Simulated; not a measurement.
**doublet [C2]− at 6 levels**

Aim: a comparison of 6 runs (UHF/3-21G, U-wB97X/6-31G, UB2PLYP/6-31G, UBHLYP/6-31G, UCCSDTQ/6-31G, UCCSD(T)/6-31G) of doublet [C2]−. 

The calculation is run with an electronic-structure code.

64 further runs of the same task are left out: 24 that didn't finish, 40 set aside as unsound or not needed.

**What is known from experiment.**

Q: What is the electron affinity?
A: Photoelectron imaging of mass-selected C$_2^-$ at 355 nm gives an adiabatic value of $3.2727 \pm 0.0004$ eV, from a fitted band origin [1]. Zero-point energy raises it by roughly 0.005 eV over the difference between the potential minima, well beyond the error bar.

Q: How far above the ground state is the first excited state?
A: The $a\,^3\Pi_u$ term energy $T_e$ is $718.318 \pm 0.001$ cm$^{-1}$, quoted from flame-emission work and used to calibrate the electron affinity [1].

Q: What is the vibrational frequency?
A: The harmonic constant $\omega_e$ of the ground state, quoted from earlier work, is $1854.5 \pm 0.8$ cm$^{-1}$ [1].

Q: How strong is the bond?
A: A measured dissociation energy of 602 kJ/mol is quoted [1]. Counted from the lowest vibrational level, a dissociation energy is about 11 kJ/mol smaller than the well depth.

Q: Where does C$_2$ absorb in the ultraviolet?
A: In neon ice at 6.5 K, the 0–0 transition from the ground state to the $D\,^1\Sigma_u^+$ state (Mulliken system) appears at 232.2 nm [3]. In solid argon, a band assigned to C$_2$ from earlier literature lies at 238.5 nm [2]. The different hosts probably account for the gap.

Sources

[1] "The dicarbon bonding puzzle viewed with photoelectron imaging" (2019, doi:10.1038/s41467-019-13039-y)
[2] "Laboratory experiments on the low temperature formation of carbonaceous grains in the ISM" (2017, arXiv:1710.08445)
[3] "Separate silicate and carbonaceous solids formed from mixed atomic and molecular species diffusing in neon ice" (2020, arXiv:2002.10728)

The runs below aren't set against these values.

**1. The system as given**

[C2]−: 2 atoms, total charge -1, spin state doublet. SMILES of the parent species: `[C]#[C]`. Geometry: relaxed at PBE0-D4/def2-TZVP. That shape belongs to the parent species and isn't relaxed for this state.

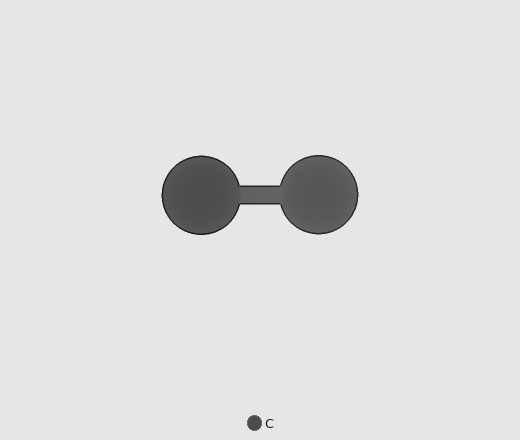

Viewed from a chosen angle; carbon dark grey.

**2. A single-point energy at UHF/3-21G (run 1)**

File run.yaml:

```yaml
basis:
  gaussian:
    orbitals: 3-21G.json
crystal:
  periodic: [false, false, false]
  atoms:
    - {symbol: C, position_ang: [0.000000, -0.000000, -0.042700]}
    - {symbol: C, position_ang: [-0.000000, 0.000000, 1.203460]}
total_charge: -1
magnetization:
  spin_polarized: true
  initial_magnetization: 1
hamiltonian:
  xc: hf
accuracy: high
```

The basis set 3-21G is read from a file made from the Basis Set Exchange's data (not shown).

On the command line:

```bash
$ dft run run.yaml --threads 1 --pin off --max-ram 3480MiB --events-out events.jsonl --progress --plain --runs-dir runs
```

Output:

```text
Warning: RAYON_NUM_THREADS=1 ignored (pool sized by the plan → 1); use --threads N
Functional definition: HF
  name "HF"
  exchange = exact_x
  correlation = 0
389 factors; integrals over basis functions are off by at most 4.4e-9 eV
mean field evaluation 1: about -2042.7339 eV, gradient 9.1e0 eV
mean field evaluation 2: about -2042.7408 eV, gradient 9.1e0 eV
mean field evaluation 4: about -2043.3428 eV, gradient 6.9e-1 eV
mean field evaluation 8: about -2043.3474 eV, gradient 2.8e-4 eV
mean field evaluation 16: about -2043.3474 eV, gradient 4.4e-6 eV
mean field evaluation 32: about -2043.5192 eV, gradient 4.7e-1 eV
mean field evaluation 64: about -2043.4146 eV, gradient 5.7e-1 eV
mean field evaluation 96: about -2041.5345 eV, gradient 5.7e0 eV
mean field evaluation 128: about -2043.3474 eV, gradient 4.3e-4 eV
mean field -2043.53654049 eV, -75.0985827043 hartree, gradient 2.2e-8 eV, S^2 1.005543; 6 other end points of the search recorded, 0 dependent functions left out
reference -2043.53654049 eV, -75.0985827043 hartree; 7, 6 occupied and 11, 12 virtual orbitals, 389 factors
Total energy: -2043.53654049 eV, -75.0985827043 hartree
```

It took 0.2 s on 1 thread of Arm Neoverse V1, shared host.

**3. A single-point energy at U-wB97X/6-31G (run 2)**

File job.yaml:

```yaml
crystal:
  periodic: [false, false, false]
  atoms:
    - {symbol: C, position_ang: [0.000000, -0.000000, -0.042700]}
    - {symbol: C, position_ang: [-0.000000, 0.000000, 1.203460]}
basis:
  gaussian:
    orbitals: 6-31G
total_charge: -1
magnetization:
  spin_polarized: true
  initial_magnetization: 1
hamiltonian:
  xc: {name: wB97X}
accuracy: high
```

On the command line:

```bash
$ dft run job.yaml --threads 1 --pin off --max-ram 3480MiB --events-out events.jsonl --progress --plain --runs-dir runs
```

Output, cut to the lines that bear on the results:

```text
Warning: RAYON_NUM_THREADS=1 ignored (pool sized by the plan → 1); use --threads N
Functional definition: wB97X
  name "wB97X"
[...]
      + exact_x_lr(omega)
[...]
      + integral(e_c_pw_opposite_spin*poly(b97_u_opposite, 1, cos1, cos2, cos3, cos4))
413 factors; integrals over basis functions are off by at most 2.5e-9 eV
136 factors; integrals over basis functions are off by at most 1.2e-9 eV
[...]
mean field -2066.81277171 eV, -75.9539684243 hartree, gradient 6.9e-9 eV, S^2 0.752978; 2 other end points of the search recorded, 0 dependent functions left out
reference -2066.81277046 eV, -75.9539683785 hartree; 7, 6 occupied and 11, 12 virtual orbitals, 413 factors
Total energy: -2066.81277046 eV, -75.9539683785 hartree
```

Wall time 3.6 s (1 thread of Arm Neoverse V1, shared host); peak memory 0.2 GiB.

Runs 3 to 5 aren't shown in full; the table further down has their settings and results.

**4. A single-point energy at UCCSD(T)/6-31G (run 6)**

File run.yaml:

```yaml
crystal:
  periodic: [false, false, false]
  atoms:
    - symbol: C
      position_ang: [0.000000, -0.000000, -0.042700]
    - symbol: C
      position_ang: [-0.000000, 0.000000, 1.203460]
basis:
  gaussian:
    orbitals: 6-31G
total_charge: -1
magnetization:
  spin_polarized: true
  initial_magnetization: 1
correlation:
  method: ccsd_t
  frozen_orbitals: {C: 1}
accuracy: high
scf:
  omitted_lower_state_checks: [cluster_reference, increment]
```

On the command line:

```bash
$ dft run run.yaml --threads 1 --pin off --max-ram 3480MiB --events-out events.jsonl --progress --plain --runs-dir runs
```

Output:

```text
Warning: RAYON_NUM_THREADS=1 ignored (pool sized by the plan → 1); use --threads N
[... 15 lines left out ...]
2 core orbitals not correlated: weight in the atoms' cores, before any rotation towards them, 1.000 or more for the frozen orbitals, at most 0.000 for the correlated occupied ones
[... 32 lines left out ...]
Total energy: -2059.59197496 eV, -75.6886090381 hartree
Checks for a lower state left out: cluster_reference, increment
```

It took 0.58 s on 1 thread of Arm Neoverse V1, shared host.

**5. The series**

```
run           level  frozen core orbitals  energy (Eh)   ⟨S²⟩  wall time
  1       UHF/3-21G                     –   -75.098583  1.006      0.2 s
  2   U-wB97X/6-31G                     –   -75.953968  0.753      3.6 s
  3   UB2PLYP/6-31G                     2   -75.887894  0.755      1.2 s
  4    UBHLYP/6-31G                     –   -75.929292  0.754      0.7 s
  5   UCCSDTQ/6-31G                     2   -75.692345  1.032       44 s
  6  UCCSD(T)/6-31G                     2   -75.688609  1.032     0.58 s
```

**6. Summary of results**

```
                                          quantity         value
                               run 6: total energy  -75.68861 Eh
run 6: correlation energy (2 core orbitals frozen)    -192.4 mEh
                             run 6: (T) correction     -7.90 mEh
          run 6: ⟨S²⟩ of the reference determinant         1.032
                              run 6: T1 diagnostic         0.113
```

In words: Totals of different functionals can't be ranked against each other. Spin contamination of the reference: run 5 ⟨S²⟩ = 1.03, run 6 ⟨S²⟩ = 1.03, run 1 ⟨S²⟩ = 1.01. All runs together took 50 s, the longest 44 s.
